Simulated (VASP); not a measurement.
# Bands of RbBr along high-symmetry lines by LDA, PBE and r²SCAN

RbBr (space group Fm3̄m, No. 225), with a = 6.877 Å. The same cell and path were run with LDA, PBE and r²SCAN in VASP. Each set has its zero at its own valence-band top.

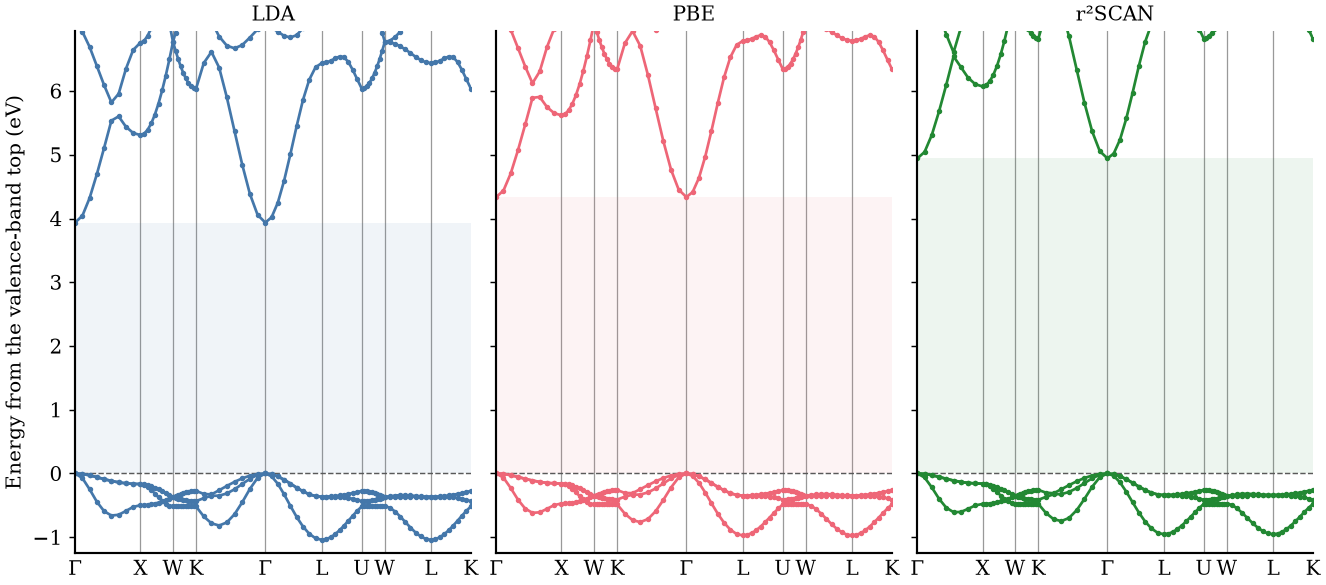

| functional | gap on the path (eV) | smallest vertical gap (eV) | valence top | conduction bottom |
| --- | --- | --- | --- | --- |
| LDA | 3.94 | 3.94 | Γ | Γ |
| PBE | 4.34 | 4.34 | Γ | Γ |
| r²SCAN | 4.94 | 4.94 | Γ | Γ |

r²SCAN gives the widest gap on this path, 4.94 eV, and LDA the narrowest, 3.94 eV: 1.00 eV apart. Both band edges stay at the same points. The run leaves out spin–orbit coupling, which splits some of these bands by up to a few tenths of an eV.

Values given without a source come from calculations.

Wall times of the underlying runs (VASP, SCF and bands, RbBr, 2 atoms, k-mesh 6×6×6, cutoff 350 eV), all on 4 MPI ranks of Intel Xeon 6975P-C (Granite Rapids), shared host:

| level | wall time |
| --- | --- |
| LDA | 9.6 s |
| PBE | 11 s |
| r2SCAN | 36 s |
